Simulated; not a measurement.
## C2H2BI: single-point calculation

System: C2H2BI.
Method: RKS B3LYP-D4/def2-TZVPP.

The geometry comes from this level: PBE0-D4/def2-TZVP.

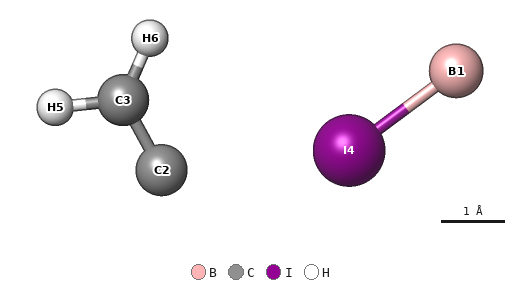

The input geometry (ball-and-stick view, seen on its broad side; atoms are numbered from 1 in the order of the input).

The input:
```yaml
crystal:
  periodic: [false, false, false]
  atoms:
    - {symbol: B, position_ang: [-0.860064, -3.548209, 1.662084]}
    - {symbol: C, position_ang: [-0.296658, 0.526902, -1.129914]}
    - {symbol: C, position_ang: [0.434989, 1.245029, -0.341524]}
    - {symbol: I, position_ang: [-1.001029, -2.165904, 0.043802]}
    - {symbol: H, position_ang: [0.688819, 2.219531, -0.768771]}
    - {symbol: H, position_ang: [0.803124, 0.994806, 0.645980]}
basis:
  gaussian: {orbitals: def2-TZVPP}
hamiltonian: {xc: {name: B3LYP}, dispersion: d4}
```

Run as:
```bash
dft run in.yaml --threads 2 --pin off --events-out ev --progress --plain --max-ram 4352MiB
```

Output:
```
Functional definition: B3LYP
  name "B3LYP"
  cite "Stephens, Devlin, Chabalowski & Frisch, J. Phys. Chem. 98, 11623 (1994) doi:10.1021/j100096a001"
  cite "Becke, Phys. Rev. A 38, 3098 (1988) doi:10.1103/PhysRevA.38.3098"
  cite "Lee, Yang & Parr, Phys. Rev. B 37, 785 (1988) doi:10.1103/PhysRevB.37.785"
  cite "Vosko, Wilk & Nusair, Can. J. Phys. 58, 1200 (1980) doi:10.1139/p80-159"
  parameter a0 = 0.2
  parameter ax = 0.72
  parameter ac = 0.81
  exchange = (1 - a0 - ax)*slater_x + ax*b88_x + a0*exact_x
  correlation = (1 - ac)*vwn_rpa_c + ac*lyp_c
1058 factors; their error is unknown
mean field evaluation 1: about -10868.2680 eV, gradient 6.4e1 eV
mean field evaluation 2: about -10685.7231 eV, gradient 1.8e2 eV
mean field evaluation 4: about -10878.5078 eV, gradient 3.0e1 eV
mean field evaluation 8: about -10880.8196 eV, gradient 4.8e-1 eV
mean field evaluation 16: about -10881.0390 eV, gradient 3.0e-3 eV
mean field -10881.03898497 eV, -399.8708072645 hartree, gradient 5.8e-5 eV, S^2 0.000000; 0 other end points of the search recorded, 0 dependent functions left out
reference -10881.03923653 eV, -399.8708165090 hartree; 22, 22 occupied and 149, 149 virtual orbitals, 1058 factors
Total energy: -10881.24981343 eV, -399.8785550674 hartree
```

Key numbers:

| quantity | value |
| --- | --- |
| outcome | converged |
| total energy | −10881.2498 eV |
| mean-field energy | −10881.0392 eV |
| dispersion energy | −0.2106 eV |
| SCF solution under orbital rotations | stable |
| hardware | 2 threads of Arm Neoverse V2, 23 GiB of memory available, shared host |
| wall time | 2.5 s (CPU time 4.7 s) |
| peak memory | 0.32 GiB |
